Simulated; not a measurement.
# Charge states of N_O in TiO₂

N on an O site (N_O) in TiO₂ (I4₁/amd), in a supercell of 96 atoms. The energies are r²SCAN results of an electronic-structure code. Formation energies are given with chemical potentials of the pure elements. For O that is the O-rich limit. Other conditions shift all charge states alike, by an amount that depends on the compounds of N too. The solid line is the lowest formation energy, dotted lines continue each charge state, and the slope is the charge.

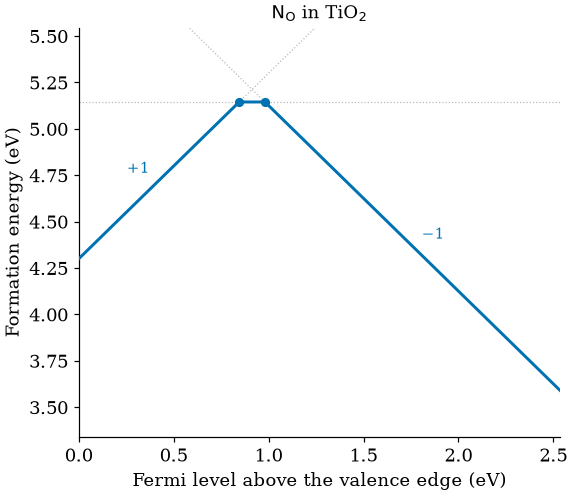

## Questions

1. Which charge state is the lowest with the Fermi level 1.5 eV above the valence edge, and what does the defect cost there?
2. Where is the level ε(0/−1)?
3. Does it act as a donor or an acceptor when the Fermi level is in the middle of the gap?

## Answers

1. −1, at 4.63 eV.
2. 0.98 eV above the valence edge, which is 1.55 eV below the conduction edge.
3. As an acceptor: it is negatively charged.

Charge states from +1 to −1 were run. The corrections for finite cell size reach 0.02 eV. The gap is 2.54 eV in r²SCAN, as a rule still less than the measured one. The chemical potential of N is that of the pure element; where a compound with the host's elements holds it more firmly, the true limit is lower, which raises all these energies alike and leaves the levels alone.

Values given without a source come from calculations.

Measured cost of this study's runs, whether or not they are used above, all on 8 threads of Arm Neoverse V1, shared host:

| run | level | formula | atoms | charge | k-mesh | cutoff | runs | wall time |
| --- | --- | --- | --- | --- | --- | --- | --- | --- |
| relaxation of atoms | r2SCAN | Ti32NO63 | 96 | -1 | 1×1×1 | 500 eV | 1 | 3.8 min |
| relaxation of atoms | r2SCAN, spin-polarised | Ti32NO63 | 96 | 0 | 1×1×1 | 500 eV | 1 | 8.2 min |
| relaxation of atoms | r2SCAN | Ti32NO63 | 96 | +1 | 1×1×1 | 500 eV | 1 | 4.6 min |
| relaxation of atoms | r2SCAN, spin-polarised | Ti32NO63 | 96 | +1 | 1×1×1 | 500 eV | 1 | 9.3 min |
| relaxation of atoms | r2SCAN | TiO2 | 24 | 0 | 2×2×1 | 500 eV | 1 | 5.9 s |
| SCF and bands | r2SCAN | TiO2 | 6 | 0 | 10×10×10 | 500 eV | 2 | 7.2 to 7.3 s each |
| SCF, from a saved state | r2SCAN | Ti32NO63 | 96 | -1 | 2×2×2 | 500 eV | 1 | 2.2 min |
| SCF, from a saved state | r2SCAN, spin-polarised | Ti32NO63 | 96 | 0 | 2×2×2 | 500 eV | 3 | 6.1 to 8.1 min each |
| SCF and fields at the nuclei, from a saved state | r2SCAN, spin-polarised | Ti32NO63 | 96 | 0 | 2×2×2 | 500 eV | 1 | 5.8 min |
| SCF, from a saved state | r2SCAN | Ti32NO63 | 96 | +1 | 2×2×2 | 500 eV | 1 | 4.1 min |
| SCF and fields at the nuclei, from a saved state | r2SCAN, spin-polarised | Ti32NO63 | 96 | +1 | 2×2×2 | 500 eV | 1 | 5.7 min |
| SCF | r2SCAN | TiO2 | 24 | 0 | 4×4×2 | 500 eV | 1 | 3.2 s |
| place-levels (post-processing) | r2SCAN | Ti32NO63 | 96 | 0 | – | – | 1 | 0.64 s |

Each time is that of one step. Some steps read the files of earlier runs, which need not all be listed here.
